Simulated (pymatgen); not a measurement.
# MgZn₂: X-ray and neutron lines compared

MgZn₂, hexagonal, space group P6̄m2 (No. 187); a = 2.948 Å and c = 13.851 Å (computed by DFT). Both patterns were computed from this one structure by kinematic theory, for Cu Kα₁ radiation (1.5406 Å) and neutrons of 1.909 Å (nuclear scattering alone). The axis Q = 4π sin θ/λ doesn’t depend on the wavelength, so lines of the same planes stand at the same place.

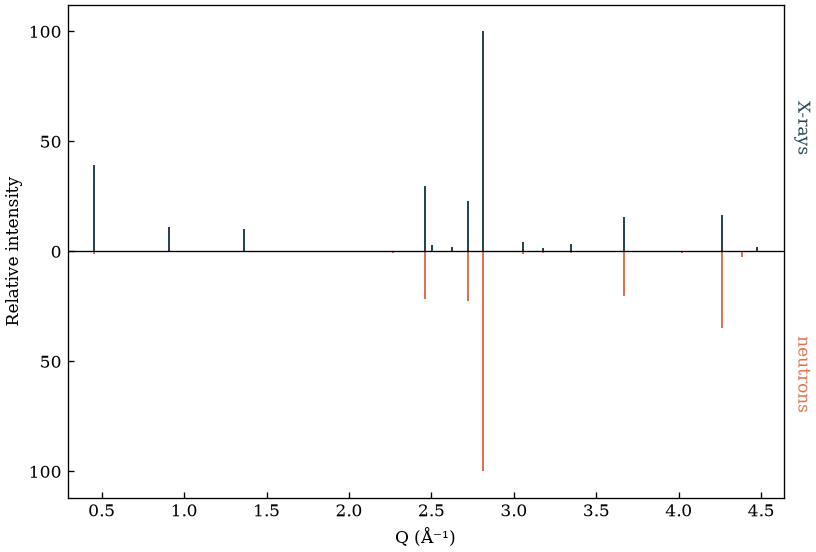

(103), at d = 2.234 Å, is the strongest line with both in the range shown. (001) goes from 39 % with X-rays to 1 % with neutrons. X-rays scatter from electrons, so Zn with 30 of them outweighs Mg with 12, and the atoms' scattering falls off towards high Q. Neutrons scatter from nuclei, without such a fall-off, and with scattering lengths that have nothing to do with the number of electrons: 5.7 fm for Zn and 5.4 fm for Mg. Both patterns are scaled to their strongest line in the range shown; lines under about 1 % are missing. The run says nothing on whether this crystal structure is the stable one.

What the underlying runs cost (pymatgen, MgZn2), all on 1 thread of Arm Neoverse V2, shared host:

| run | wall time |
| --- | --- |
| X-ray powder pattern | 1.2 s |
| neutron powder pattern | 1.2 s |
